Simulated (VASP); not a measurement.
Single-point calculation of Ta

- system: Ta (1 atom in the cell)
- method: Kohn-Sham DFT of a periodic cell, RPBE, VASP PAW PBE potentials, minimal, no spin polarisation (VASP 6.6.1)

The structure derives from an entry of the Crystallography Open Database.

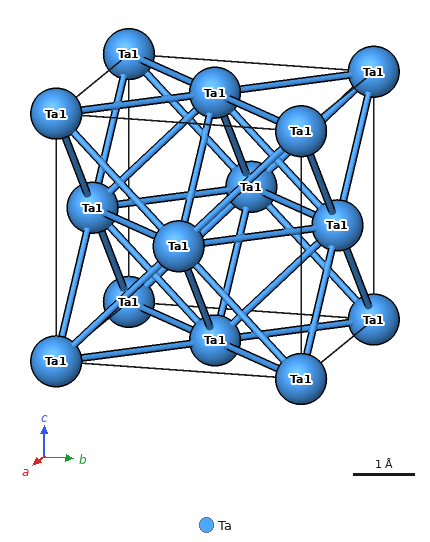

The structure (ball-and-stick view of the cell 4 times as large as that of the calculation, set on its symmetry axes, seen slightly off an axis; atoms are numbered from 1 in the order of the input).

INCAR
```
ENCUT = 500.000000
SIGMA = 0.100000
EDIFF = 1.00e-06
ALGO = Normal
GGA = RP
PREC = Accurate
ISIF = 2
ISMEAR = 0
NELM = 100
LASPH = .TRUE.
LCHARG = .TRUE.
LELF = .TRUE.
LVHAR = .TRUE.
LWAVE = .FALSE.
LREAL = .FALSE.
```

KPOINTS
```
KPOINTS created by Atomic Simulation Environment
0
Gamma
11 11 11
0 0 0
```

POSCAR
```
Ta
 1.0000000000000000
     0.0000000000000000    2.1099999999999999    2.1099999999999999
     2.1099999999999999    0.0000000000000000    2.1099999999999999
     2.1099999999999999    2.1099999999999999    0.0000000000000000
 Ta 
   1
Cartesian
  0.0000000000000000  0.0000000000000000  0.0000000000000000
```

Command:
```bash
python run.py
```

OSZICAR
```
N       E                     dE             d eps       ncg     rms          rms(c)
DAV:   1     0.130120781538E+01    0.13012E+01   -0.18323E+03   672   0.581E+02
DAV:   2    -0.115662244005E+02   -0.12867E+02   -0.12268E+02  1206   0.848E+01
DAV:   3    -0.116298828520E+02   -0.63658E-01   -0.63610E-01   714   0.852E+00
DAV:   4    -0.116300186940E+02   -0.13584E-03   -0.13584E-03   918   0.307E-01
DAV:   5    -0.116300188829E+02   -0.18891E-06   -0.18949E-06   702   0.926E-03    0.120E+01
DAV:   6    -0.112876166801E+02    0.34240E+00   -0.22472E-01   768   0.353E+00    0.596E+00
DAV:   7    -0.111183516246E+02    0.16927E+00   -0.36478E-01   774   0.429E+00    0.625E-01
DAV:   8    -0.111175769071E+02    0.77472E-03   -0.11696E-03   726   0.325E-01    0.113E-01
DAV:   9    -0.111173595810E+02    0.21733E-03   -0.46520E-04   852   0.145E-01    0.232E-02
DAV:  10    -0.111173625705E+02   -0.29894E-05   -0.45679E-06   708   0.185E-02    0.144E-02
DAV:  11    -0.111173630640E+02   -0.49353E-06   -0.12959E-06   414   0.850E-03
   1 F= -.11117363E+02 E0= -.11113585E+02  d E =-.755617E-02
```

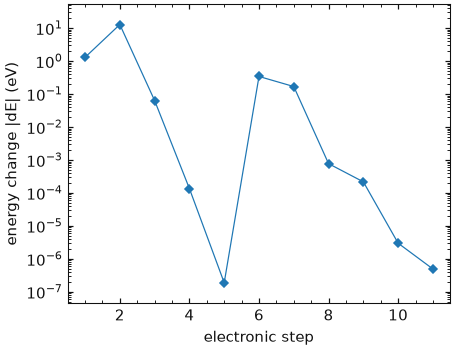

Convergence of the self-consistent field: energy change |dE| against the electronic step. It takes 11 electronic steps. The density is held fixed in the first few steps, and dE rises again when its update begins.

Summary

- outcome: converged
- space group (tolerance 0.01 Å): Fm-3m (225)
- electrons treated: 5
- free energy: −11.1174 eV
- Fermi energy: 5.892 eV
- gap on the k-point mesh: none (metallic)
- pressure: 2.02 GPa
- largest force (length of the vector): under 0.001 eV/Å
- hardware: 1 thread of Intel Xeon @ 2.50GHz (Skylake/Cascade Lake), 144 GiB of memory available, shared host
- wall time: 13 s
- peak memory: 0.14 GiB

Spin–orbit coupling is left out, which matters for Ta.
